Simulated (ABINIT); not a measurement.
# Bands of BaTe along high-symmetry lines

BaTe, cubic, space group Fm3̄m (No. 225), a = 6.986 Å. These bands were computed with PBE in ABINIT (a plane-wave cutoff of 925 eV). Dots are the computed points. Zero is the top of the valence band.

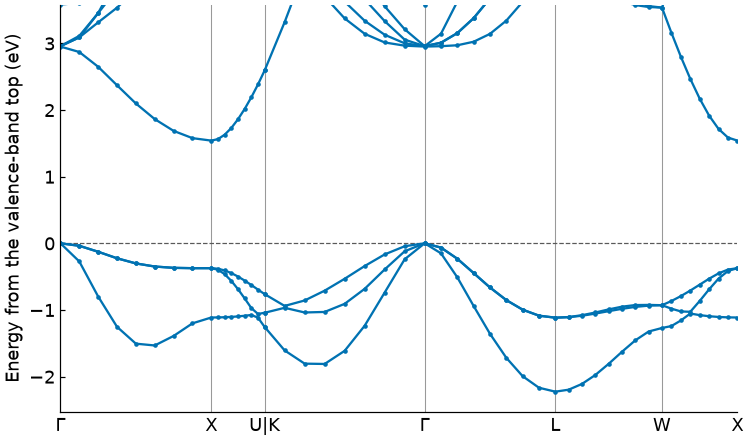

On the lines shown, the highest filled state is at Γ, the lowest empty one at X. That makes an indirect gap of 1.54 eV. Vertical transitions start at 1.91 eV, at X. The top valence bands (3 of them) reach down to −2.2 eV. PBE as a rule gives too small a gap, so the measured one is probably larger. The run leaves out spin–orbit coupling, which for Te splits and shifts bands noticeably.

Measured cost of this study's runs, whether or not they are used above (ABINIT, PBE, BaTe, 2 atoms, cutoff 34 Ha), all on 1 thread of Arm Neoverse V2, shared host:

| run | k-mesh | wall time |
| --- | --- | --- |
| SCF | 6×6×6 | 42 s |
| bands | – | 61 s |

Each time is that of one step. Some steps read the files of earlier runs, which need not all be listed here.
